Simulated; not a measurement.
# H_O in MgO (Fm-3m), charge +2

How does the lattice of MgO (Fm-3m) respond to H_O at charge +2, and which states lie at the filling edge? The model is a cell of 54 host atoms with 1 O taken out and 1 H put in.

Main program and level: unnamed code; plane-wave PAW DFT, r2SCAN; relaxation and single points of a defect supercell at fixed charge in a uniform background.

### 1. Starting point

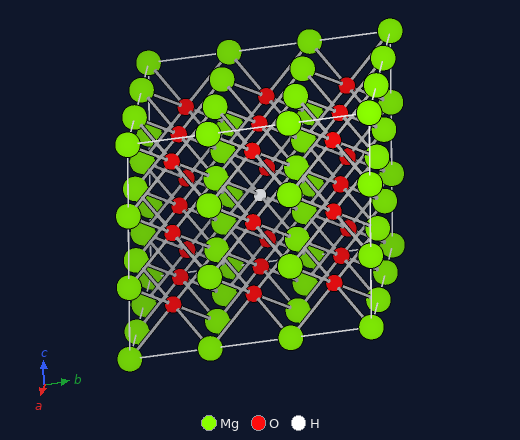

Start, viewed slightly off an axis; magnesium green, oxygen red, hydrogen white. Bonds to atoms that aren't drawn are left out. Some periodic images of atoms are drawn too.

The cell holds 54 atoms: 27 Mg, 26 O and 1 H. Cell: a = 8.919 Å, b = 8.919 Å, c = 8.919 Å, α = 60.0°, β = 60.0°, γ = 60.0°. It derives from MgO (space group Fm-3m). Nearest the centre at fractional (0.500, 0.500, 0.500): H28 at 0.00 Å, Mg51 at 2.10 Å, Mg47 at 2.10 Å, Mg35 at 2.10 Å, Mg45 at 2.10 Å, Mg29 at 2.10 Å, Mg33 at 2.10 Å, O26 at 2.97 Å. The cell carries charge +2.

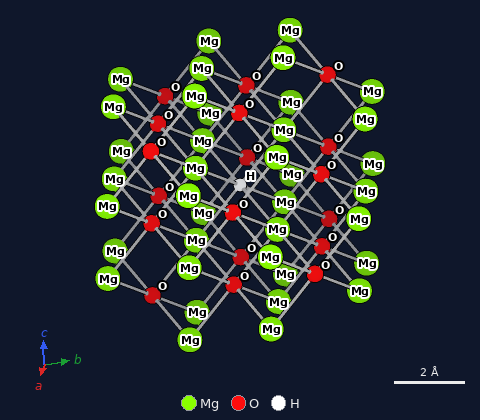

The atoms within 5 Å of the centre.

Coordinates:

```xyz
54
Lattice="0.0000 6.3066 6.3066 6.3066 0.0000 6.3066 6.3066 6.3066 0.0000" Properties=species:S:1:pos:R:3 pbc="T T T"
Mg    0.0000    0.0000    0.0000
O     2.1022    2.1022    2.1022
Mg    2.1022    2.1022    0.0000
O     4.2044    4.2044    2.1022
Mg    4.2044    4.2044    0.0000
O     6.3066    6.3066    2.1022
Mg    2.1022    0.0000    2.1022
O     4.2044    2.1022    4.2044
Mg    4.2044    2.1022    2.1022
O     6.3066    4.2044    4.2044
Mg    6.3066    4.2044    2.1022
O     8.4088    6.3066    4.2044
Mg    4.2044    0.0000    4.2044
O     6.3066    2.1022    6.3066
Mg    6.3066    2.1022    4.2044
O     8.4088    4.2044    6.3066
Mg    8.4088    4.2044    4.2044
O    10.5110    6.3066    6.3066
Mg    0.0000    2.1022    2.1022
O     2.1022    4.2044    4.2044
Mg    2.1022    4.2044    2.1022
O     4.2044    6.3066    4.2044
Mg    4.2044    6.3066    2.1022
O     6.3066    8.4088    4.2044
Mg    2.1022    2.1022    4.2044
O     4.2044    4.2044    6.3066
Mg    4.2044    4.2044    4.2044
H     6.3066    6.3066    6.3066
Mg    6.3066    6.3066    4.2044
O     8.4088    8.4088    6.3066
Mg    4.2044    2.1022    6.3066
O     6.3066    4.2044    8.4088
Mg    6.3066    4.2044    6.3066
O     8.4088    6.3066    8.4088
Mg    8.4088    6.3066    6.3066
O    10.5110    8.4088    8.4088
Mg    0.0000    4.2044    4.2044
O     2.1022    6.3066    6.3066
Mg    2.1022    6.3066    4.2044
O     4.2044    8.4088    6.3066
Mg    4.2044    8.4088    4.2044
O     6.3066   10.5110    6.3066
Mg    2.1022    4.2044    6.3066
O     4.2044    6.3066    8.4088
Mg    4.2044    6.3066    6.3066
O     6.3066    8.4088    8.4088
Mg    6.3066    8.4088    6.3066
O     8.4088   10.5110    8.4088
Mg    4.2044    4.2044    8.4088
O     6.3066    6.3066   10.5110
Mg    6.3066    6.3066    8.4088
O     8.4088    8.4088   10.5110
Mg    8.4088    8.4088    8.4088
O    10.5110   10.5110   10.5110
```

The host's dielectric constants go in as inputs: 3.23 for the electrons alone, 10.09 with the ions, from a response run on this crystal (DFPT, PBEsol) at that run's own cell.

The cell's shortest repeat is 8.9 Å.

Spin is on, and the cell's moment is fixed at 1 μB.

### 2. Relaxation, r2SCAN

Each atom starts 0.05 Å or so off its site in a random direction: a symmetric start keeps its symmetry, and would miss off-centre moves and Jahn–Teller distortions. Forces are taken at one point at (¼, ¼, ¼). The cell holds 2 electrons fewer than the neutral one, with a uniform background that keeps it neutral on the whole. The electron count is odd, so at least one spin is unpaired; this run locks the moment at 1 μB.

File qp2_M1.relax/input.yaml:

```yaml
crystal:
  lattice:
    - [0.0, 2.10219755, 2.10219755]
    - [2.10219755, 0.0, 2.10219755]
    - [2.10219755, 2.10219755, 0.0]
  atoms:
    - { symbol: Mg, position: [0.0, 0.0, 0.0] }
    - { symbol: O, position: [0.5, 0.5, 0.5] }
  supercell: [3, 3, 3]
  defects: [{ substitution: { at: 27, symbol: H } }]
total_charge: 2
basis:
  ecutwfc: 500
  xc_grid: 2
hamiltonian:
  xc: r2scan
kpoints:
  mp_grid: { grid: [1, 1, 1], shift: [0.25, 0.25, 0.25] }
magnetization:
  spin_polarized: true
  initial_magnetization: 1
  spin_locking: { lock_magnetization: hard }
scf:
  occupations: { method: fixed }
  max_iter: 60
output:
  forces: true
  charged_corrections: { epsilon: 3.23, static_epsilon: 10.09 }
relax:
  f_tol: 0.02
  max_steps: 80
  random_displacement: { amplitude: 0.05, seed: 9511 }
checkpoint:
  write: "../qp2_M1.relax.run"
  compress: false
  write_wavefunctions: true
  write_every: 100000
```

On the command line:

```bash
$ dft run input.yaml --threads 4 --pin off --max-ram 7536MiB --backend cpu --events-out ev --progress --plain --runs-dir out
```

Numbers of over 12 decimals in the logs are rounded to 6 here.

Output:

```text
[... repeated set-up lines and file paths are left out, and long positions are rounded to six places ...]
Warning: This run holds its total moment fixed (magnetization.spin_locking.lock_magnetization: hard) and mixes its density by anderson or broyden (scf.mixing.algorithm, typed or taken by auto). [...]
Engine: dft, aarch64-unknown-linux-gnu
Pseudopotentials: kind: paw
Pseudopotential: Mg, paw, valence charge 10, recommended cutoff 500 eV (meta_gga), Mg.paw
Pseudopotential: O, paw, valence charge 6, recommended cutoff 500 eV (meta_gga), O.paw
Pseudopotential: H, paw, valence charge 1, recommended cutoff 500 eV (meta_gga), H.paw
Functional definition: r2SCAN
  parameter k0 = 0.174
  parameter k1 = 0.065
  parameter a1 = 4.9479
  exchange = r2scan_x(k0 = k0, k1 = k1, a1 = a1)
  correlation = r2scan_c
Crystal: 54 atoms, lattice volume = 501.666 Å³
Basis set: ecut = 500 eV, 12675 PW (Γ), exchange–correlation on 144×144×144 points (8 copies of the dense FFT grid, shifted against one another)
Bands: 267, of which v1, the nominal top of the filled ones, is band 213 counted from 1 (212 counted from 0)
Symmetry: 1 space group operations
k-points: 1
Non-local potential: Mg, projectors of the file, l = 0: 3, l = 1: 2, l = 2: 1
Non-local potential: O, projectors of the file, l = 0: 2, l = 1: 2, l = 2: 1
Non-local potential: H, projectors of the file, l = 0: 2, l = 1: 1
PAW form: soft (Blöchl's): semilocal exchange-correlation on the pseudo side does not see the compensation charge
PAW frozen core: Mg, regenerated for the run's functional (the file was generated under x = pbe(κ = 0.804, μ = 0.219515), c = pbe(β = 0.066725))
PAW frozen core: O, regenerated for the run's functional (the file was generated under x = pbe(κ = 0.804, μ = 0.219515), c = pbe(β = 0.066725))
PAW one-centre angular grid: Mg, 302 points (default); XC on 224 Gauss nodes
PAW one-centre angular grid: O, 302 points (default); XC on 160 Gauss nodes
PAW one-centre angular grid: H, 302 points (default); XC on 160 Gauss nodes
Initial density: superposition of atomic densities (chi_scale 0.1, normalization cell, long waves kept (reshape's long-wave potential 0.32 eV rms))
Starting moments: Σ|m| = 1 μB on 54 of 54 sites
Initial wavefunctions: pseudopotential atomic-orbital guess
Functional: x = r2scan, c = r2scan; τ floored in thin density (d = 2e-4 eV/Å³)
SCF iter   1: F=—  HF=-66907.417535 eV  |F-HF|=—  |Δ(HF+E_count)|=         —  Δρ=4.73e-2 (↑4.35e-2 ↓4.73e-2)  dr2=2.20e1  dr2_τ=4.52e-1  dr2_m=8.85e-2  M=1.000 μB ∫|m|=1.040 μB  β_m=1.20  ethr=3.10e-3  ⟨swp⟩=4.0  Hψ=1518  notcnv=0  defer=100
preconditioner: auto → Resta (q_TF=auto, 2.654 Å⁻¹)  ε∞=3.0  [insulator: Δε(μ)=0.037 eV  Ē_g=16.771 eV  n_scr=168 (ndim 8)  ℏωp=24.0 eV  f_vac=0.000  ε∞_Penn≈3.0]
spin=Collinear: Resta preconditioning applied to the charge; magnetization (m = ρ↑ − ρ↓) channel mixes plain (no charge-response kernel on spin).
SCF iter   2: F=—  HF=-66911.616752 eV  |F-HF|=—  |Δ(HF+E_count)|=    4.20e0  Δρ=3.18e-2 (↑3.18e-2 ↓3.10e-2)  dr2=1.13e1  dr2_τ=9.88e-2  dr2_m=1.78e-3  M=1.000 μB ∫|m|=1.164 μB  β_m=1.20  ethr=3.10e-3  ⟨swp⟩=3.0  Hψ=1001  notcnv=0  defer=101  κ⁻¹=1.0e0(r=1)
SCF iter   3: F=—  HF=-66914.682264 eV  |F-HF|=—  |Δ(HF+E_count)|=    3.07e0  Δρ=9.63e-3 (↑8.62e-3 ↓9.63e-3)  dr2=1.10e0  dr2_τ=2.08e-2  dr2_m=7.58e-3  M=1.000 μB ∫|m|=1.197 μB  β_m=1.20  ethr=2.65e-3  ⟨swp⟩=2.0  Hψ=834  notcnv=0  defer=100  κ⁻¹=7.8e-2(r=2)
SCF iter   4: F=—  HF=-66915.546941 eV  |F-HF|=—  |Δ(HF+E_count)|=   8.65e-1  Δρ=4.76e-3 (↑4.49e-3 ↓4.76e-3)  dr2=1.83e-1  dr2_τ=4.16e-3  dr2_m=1.73e-3  M=1.000 μB ∫|m|=1.184 μB  β_m=1.20  ethr=2.59e-4  ⟨swp⟩=3.0  Hψ=971  notcnv=0  defer=104  κ⁻¹=1.2e-2(r=3)
SCF iter   5: F=—  HF=-66915.642906 eV  |F-HF|=—  |Δ(HF+E_count)|=   9.60e-2  Δρ=2.44e-3 (↑2.44e-3 ↓2.22e-3)  dr2=4.91e-2  dr2_τ=8.89e-4  dr2_m=9.50e-4  M=1.000 μB ∫|m|=1.179 μB  β_m=1.20  ethr=4.32e-5  ⟨swp⟩=2.0  Hψ=863  notcnv=0  defer=105  κ⁻¹=3.1e-3(r=4)
SCF iter   6: F=—  HF=-66915.669047 eV  |F-HF|=—  |Δ(HF+E_count)|=   2.61e-2  Δρ=9.88e-4 (↑8.17e-4 ↓9.88e-4)  dr2=7.39e-3  dr2_τ=2.17e-4  dr2_m=4.82e-4  M=1.000 μB ∫|m|=1.180 μB  β_m=1.20  ethr=1.15e-5  ⟨swp⟩=2.0  Hψ=863  notcnv=0  defer=105  κ⁻¹=1.7e-3(r=5)
SCF iter   7: F=—  HF=-66915.676989 eV  |F-HF|=—  |Δ(HF+E_count)|=   7.94e-3  Δρ=4.86e-4 (↑3.92e-4 ↓4.86e-4)  dr2=1.93e-3  dr2_τ=6.14e-5  dr2_m=1.08e-4  M=1.000 μB ∫|m|=1.180 μB  β_m=1.20  ethr=1.74e-6  ⟨swp⟩=2.0  Hψ=863  notcnv=0  defer=105  κ⁻¹=2.0e-4(r=6)
SCF iter   8: F=—  HF=-66915.678497 eV  |F-HF|=—  |Δ(HF+E_count)|=   1.51e-3  Δρ=2.85e-4 (↑2.85e-4 ↓2.85e-4)  dr2=5.28e-4  dr2_τ=2.70e-5  dr2_m=2.57e-5  M=1.000 μB ∫|m|=1.180 μB  β_m=1.20  ethr=4.54e-7  ⟨swp⟩=2.0  Hψ=605  notcnv=0  defer=105  κ⁻¹=9.1e-5(r=7)
SCF iter   9: F=—  HF=-66915.679500 eV  |F-HF|=—  |Δ(HF+E_count)|=   1.00e-3  Δρ=1.93e-4 (↑1.74e-4 ↓1.93e-4)  dr2=2.68e-4  dr2_τ=1.06e-5  dr2_m=1.09e-5  M=1.000 μB ∫|m|=1.180 μB  β_m=1.20  ethr=1.24e-7  ⟨swp⟩=2.0  Hψ=780  notcnv=0  defer=105  κ⁻¹=8.6e-6(r=8)
SCF iter  10: F=—  HF=-66915.679973 eV  |F-HF|=—  |Δ(HF+E_count)|=   4.73e-4  Δρ=1.01e-4 (↑7.04e-5 ↓1.01e-4)  dr2=6.74e-5  dr2_τ=2.72e-6  dr2_m=6.51e-6  M=1.000 μB ∫|m|=1.179 μB  β_m=1.20  ethr=6.30e-8  ⟨swp⟩=2.0  Hψ=859  notcnv=0  defer=105  κ⁻¹=3.3e-6(r=8)
SCF iter  11: F=—  HF=-66915.680054 eV  |F-HF|=—  |Δ(HF+E_count)|=   8.02e-5  Δρ=3.18e-5 (↑2.95e-5 ↓3.18e-5)  dr2=7.97e-6  dr2_τ=3.25e-7  dr2_m=4.42e-7  M=1.000 μB ∫|m|=1.179 μB  β_m=1.20  ethr=2.35e-9  ⟨swp⟩=2.0  Hψ=1609  notcnv=0  κ⁻¹=3.1e-5(r=8)
SCF iter  12: F=—  HF=-66915.680065 eV  |F-HF|=—  |Δ(HF+E_count)|=   1.10e-5  Δρ=1.84e-5 (↑1.74e-5 ↓1.84e-5)  dr2=2.95e-6  dr2_τ=8.52e-8  dr2_m=1.12e-7  M=1.000 μB ∫|m|=1.179 μB  β_m=1.20  ethr=1.88e-9  ⟨swp⟩=3.0  Hψ=1389  notcnv=0  κ⁻¹=1.9e-5(r=8)
SCF iter  13: F=-66915.680068 eV  HF=-66915.680067 eV  |F-HF|=8.76e-7  |Δ(HF+E_count)|=   2.45e-6  Δρ=1.07e-5 (↑9.20e-6 ↓1.07e-5)  dr2=9.08e-7  dr2_τ=2.49e-8  dr2_m=3.15e-8  M=1.000 μB ∫|m|=1.179 μB  ethr=6.95e-10  ⟨swp⟩=3.0  Hψ=992  notcnv=0
SCF 1 converged in 13 iterations: F = -66915.680068 eV  dr2 = 9.08e-7
  greatest PAW one-centre occupation: 1.000 electrons in one spin orbital (limit 2), on the Mg atom at site 18 (counted from 0), in its partial waves of l = 0
relax step   1: F+E_penalty+E_count = -66915.68006788 eV  Δ(F+E_penalty+E_count) = +0.000e0 eV  max|allowed force component| = 2.110e0 eV/Å  Δτ_max = 0.0000 Å  (13 SCF iters, dr2 threshold 1.00e-5 eV, accepted)
[... the SCF cycles and remarks between the steps are left out from here to the last step ...]
[...]
SCF iter   6: F=—  HF=-66917.079726 eV  |F-HF|=—  |Δ(HF+E_count)|=   1.17e-6  Δρ=1.01e-5 (↑6.11e-6 ↓1.01e-5)  dr2=6.34e-7  dr2_τ=1.80e-8  dr2_m=7.77e-8  M=1.000 μB ∫|m|=1.180 μB  β_m=1.20  ethr=8.03e-10  ⟨swp⟩=2.0  Hψ=846  notcnv=0  defer=100  κ⁻¹=1.8e-3(r=5)
SCF iter   7: F=—  HF=-66917.079726 eV  |F-HF|=—  |Δ(HF+E_count)|=   1.92e-7  Δρ=5.79e-6 (↑4.89e-6 ↓5.79e-6)  dr2=2.15e-7  dr2_τ=2.32e-9  dr2_m=4.00e-9  M=1.000 μB ∫|m|=1.180 μB  β_m=1.20  ethr=1.49e-10  ⟨swp⟩=1.5  Hψ=539  notcnv=0  defer=100  κ⁻¹=1.7e-4(r=6)
SCF iter   8: F=—  HF=-66917.079727 eV  |F-HF|=—  |Δ(HF+E_count)|=   1.18e-7  Δρ=4.22e-6 (↑2.98e-6 ↓4.22e-6)  dr2=9.17e-8  dr2_τ=1.23e-9  dr2_m=3.75e-9  M=1.000 μB ∫|m|=1.180 μB  β_m=1.20  ethr=2.35e-11  ⟨swp⟩=3.0  Hψ=1302  notcnv=0  κ⁻¹=5.6e-5(r=7)
SCF iter   9: F=—  HF=-66917.079727 eV  |F-HF|=—  |Δ(HF+E_count)|=   3.93e-8  Δρ=2.75e-6 (↑1.89e-6 ↓2.75e-6)  dr2=3.64e-8  dr2_τ=3.20e-10  dr2_m=1.49e-9  M=1.000 μB ∫|m|=1.180 μB  β_m=1.20  ethr=2.16e-11  ⟨swp⟩=3.0  Hψ=1175  notcnv=0  κ⁻¹=3.1e-5(r=8)
SCF iter  10: F=—  HF=-66917.079727 eV  |F-HF|=—  |Δ(HF+E_count)|=   9.69e-9  Δρ=2.23e-6 (↑1.39e-6 ↓2.23e-6)  dr2=2.27e-8  dr2_τ=1.37e-10  dr2_m=9.48e-10  M=1.000 μB ∫|m|=1.180 μB  β_m=1.20  ethr=8.58e-12  ⟨swp⟩=3.0  Hψ=1130  notcnv=0  κ⁻¹=1.8e-5(r=8)
SCF iter  11: F=—  HF=-66917.079727 eV  |F-HF|=—  |Δ(HF+E_count)|=   5.14e-9  Δρ=1.82e-6 (↑1.17e-6 ↓1.82e-6)  dr2=1.52e-8  dr2_τ=9.01e-11  dr2_m=5.66e-10  M=1.000 μB ∫|m|=1.180 μB  β_m=1.20  ethr=5.34e-12  ⟨swp⟩=2.5  Hψ=1021  notcnv=0  κ⁻¹=5.8e-5(r=8)
SCF iter  12: F=-66917.079727 eV  HF=-66917.079727 eV  |F-HF|=8.00e-10  |Δ(HF+E_count)|=   7.09e-9  Δρ=9.82e-7 (↑7.18e-7 ↓9.82e-7)  dr2=5.16e-9  dr2_τ=4.88e-11  dr2_m=1.71e-10  M=1.000 μB ∫|m|=1.180 μB  ethr=3.57e-12  ⟨swp⟩=3.0  Hψ=1138  notcnv=0
SCF 6 converged in 12 iterations: F = -66917.079727 eV  dr2 = 5.16e-9
relax step   6: F+E_penalty+E_count = -66917.07972660 eV  Δ(F+E_penalty+E_count) = -3.690e-4 eV  max|allowed force component| = 5.510e-3 eV/Å  Δτ_max = 0.0024 Å  (12 SCF iters, accepted)
NSCF: frozen V_eff on 1 k-points
the band table was solved once a step of the walk had ended and its energy, with any forces and stress, was formed, with the checks that follow a solve (2205 applications of the Hamiltonian). They found nothing against the state; [...]
iter 1 solved again at ethr=1.19e-12 eV; its pass at ethr=3.10e-3 eV (dr2=5.08e-9 eV) is discarded
SCF iter   1: F=—  HF=-66917.079727 eV  |F-HF|=—  |Δ(HF+E_count)|=         —  Δρ=9.84e-7 (↑7.17e-7 ↓9.84e-7)  dr2=5.17e-9  dr2_τ=4.89e-11  dr2_m=1.72e-10  M=1.000 μB ∫|m|=1.180 μB  β_m=1.20  ethr=1.19e-12  ⟨swp⟩=2.5  Hψ=1874  notcnv=0
SCF iter   2: F=-66917.079727 eV  HF=-66917.079727 eV  |F-HF|=7.57e-10  |Δ(HF+E_count)|=  5.97e-10  Δρ=8.63e-7 (↑5.89e-7 ↓8.63e-7)  dr2=3.68e-9  dr2_τ=2.50e-11  dr2_m=1.02e-10  M=1.000 μB ∫|m|=1.180 μB  ethr=1.19e-12  ⟨swp⟩=2.0  Hψ=829  notcnv=0
SCF 7 converged in 2 iterations: F = -66917.079727 eV  dr2 = 3.68e-9
NSCF: frozen V_eff on 1 k-points
the band table was solved once a step of the walk had ended and its energy, with any forces and stress, was formed, with the checks that follow a solve (1546 applications of the Hamiltonian). They found nothing against the state; [...]
SCF converged after 2 iterations
Stability not checked: this state was not tested for a lower state beside it, because the mixer in use, unlike msr1, does not test its closes by its own steps (another_mixer; see scf.mixing.algorithm and scf.lower_state_search)
Magnetization: 1.0000 μB (213.0000 up, 212.0000 down)
Absolute magnetization: 1.1821 μB (∫|ρ↑−ρ↓|, with the PAW one-centre terms)
Spin contamination: 0.0011 ħ² per cell (⟨S²⟩ above its minimum at these occupations)
Per-site moments (μB) at R_I (Å): [(-0.000572823, 0.861804), (0.034043, 0.863968), (-0.000394456, 0.866093), [... 51 left out ...]
Free energy (F): -66917.079727 eV
Harris-Foulkes:  -66917.079727 eV  (|F-HF|=7.57e-10)
Internal energy: -66917.079727 eV  (E = F + TS)
E sigma→0 (E₀):  -66917.079727 eV
Fermi energy:    7.574135 (↑ 7.536777, ↓ 7.574135) eV
--- Per-component energies (eV) ---
  E_band       = -8453.591349
  E_kinetic    = 6739.423725
  E_local      = -43565.455414  (includes V_loc(G=0)·N_el)
  E_nonlocal   = 3800.345853
  E_hartree    = 15166.683547
  E_xc         = -2702.979873
  E_vxc        = -3901.303839  (∫ρ·V_xc dr)
  E_paw        = -12151.829824  (= ΣΔE_a)
  E_vpaw       = -2112.617131  (= ΣTr[D̂ρ^β])
  E_aug_tail   = 0.026398  (compensation charges beyond the density's cutoff)
  E_vtau       = 252.621966  (kinetic-family band-sum trace: ∫τ·v_τ [+ j·A + Jᵃ·Aᵃ] dr)
  E_ewald      = -34201.756055
  E_core_change = -1.538084  (= ΣΔE_core)
  E_smearing   = -0.000000  (= −TS)
  E_closure    = 0.000000  (closes the sum)
  E_deformation_potential = 36.634061  (in the stress; not in F)
  Σ components = -66917.079727   (vs F -66917.079727, Δ=0.00e0)
--- Forces (eV/Å), atoms counted from 1 ---
  atom   1  Mg     0.00020240    -0.00020022    -0.00106274
  atom   2  O      0.00061562     0.00162911    -0.00075627
  [... 9 atoms left out ...]
  atom  12  O     -0.00045206     0.00092611     0.00091947
  [... 15 atoms left out ...]
  atom  28  H      0.00149191    -0.00610727     0.00081296
  atom  29  Mg     0.00031307    -0.00068239     0.00211323
  atom  30  O      0.00062020    -0.00066226     0.00143603
  [... 1 atom left out ...]
  atom  32  O      0.00193030     0.00221532    -0.00212528
  atom  33  Mg    -0.00016871    -0.00299761    -0.00200398
  [... 1 atom left out ...]
  atom  35  Mg     0.00009264     0.00004314    -0.00317717
  [... 9 atoms left out ...]
  atom  45  Mg    -0.00080718     0.00035865    -0.00043282
  [... 1 atom left out ...]
  atom  47  Mg     0.00028063    -0.00481404    -0.00004275
  [... 3 atoms left out ...]
  atom  51  Mg    -0.00173667    -0.00080998     0.00097405
  [... 3 atoms left out ...]
  max |Σ_I F_I| component: 3.23e-2 eV/Å
--- Charged-cell corrections in eV (Makov–Payne, q = +2.000 e, ε = 10.090) ---
  F (periodic)     = -66917.079727  (uncorrected; the corrections below are reported, never added to it)
  E_corr1          = +1.037510  (monopole, q²α_M/2εL)
  F Makov-Payne    = -66916.042217  (F + E_corr1; no measured alignment; for a localised charge, not one spread in a band: unchecked)
  no potential alignment in this run, which stands beside a crystal: run the host's input off dft write-host-input, and read the two finished runs by dft place-levels (neither reads a slab, a wire or a sheet, whose cell leaves a vacuum)
--- Band table (eV) ---
  k-point 0 ↑: bands = ["-67.3564", "-67.3548", "-67.3541", "-67.3537", [... 259 left out ...] "21.1895", "21.2931", "21.3059", "21.4158"]
  k-point 0 ↓: bands = ["-67.3568", "-67.3552", "-67.3544", "-67.3541", [... 259 left out ...] "21.2245", "21.3314", "21.3415", "21.4322"]
--- Relaxed structure (6 steps of the walk, 6 accepted, 0 SCFs on fresh bases) ---
  F+E_penalty+E_count = -66917.07972660 eV   max|allowed force component| = 5.510e-3 eV/Å
  atoms:
    - { symbol: Mg, position: [0.000674, -0.000169, -6.837531571168986e-5] }
    - { symbol: O, position: [0.167031, 0.166714, 0.166412] }
    [... 9 atoms left out ...]
    - { symbol: O, position: [0.170237, 0.499883, 0.830330] }
    [... 15 atoms left out ...]
    - { symbol: H, position: [0.500809, 0.499681, 0.500028] }
    - { symbol: Mg, position: [0.327399, 0.325493, 0.674033] }
    - { symbol: O, position: [0.500485, 0.500102, 0.830272] }
    [... 1 atom left out ...]
    - { symbol: O, position: [0.500749, 0.830433, 0.169341] }
    - { symbol: Mg, position: [0.327388, 0.673762, 0.326319] }
    [... 1 atom left out ...]
    - { symbol: Mg, position: [0.326546, 0.674180, 0.673464] }
    [... 9 atoms left out ...]
    - { symbol: Mg, position: [0.674802, 0.325557, 0.326389] }
    [... 1 atom left out ...]
    - { symbol: Mg, position: [0.673991, 0.325913, 0.673555] }
    [... 3 atoms left out ...]
    - { symbol: Mg, position: [0.673907, 0.674177, 0.325888] }
    [... 3 atoms left out ...]
```

Wall time 3.8 min (4 threads of Arm Neoverse V1, shared host); peak memory 2.4 GiB.

[end of part 1 of 2]

[Logs are printed without paths, hosts, clocks, repeated set-up lines and the standing remarks that a program may print on its own settings, such as how far it seeks lower states.]

[Hosts, paths, dates, database ids (printed as entryN), source tags and the programs' standing remarks are cut or masked in the printed files.]

[A defect's name tells the site on which it was built; relaxed atoms can leave that site.]

[For some hosts the program warned that the k-mesh of the response run may be too coarse for force constants and the static dielectric constant; such warnings are not shown here.]
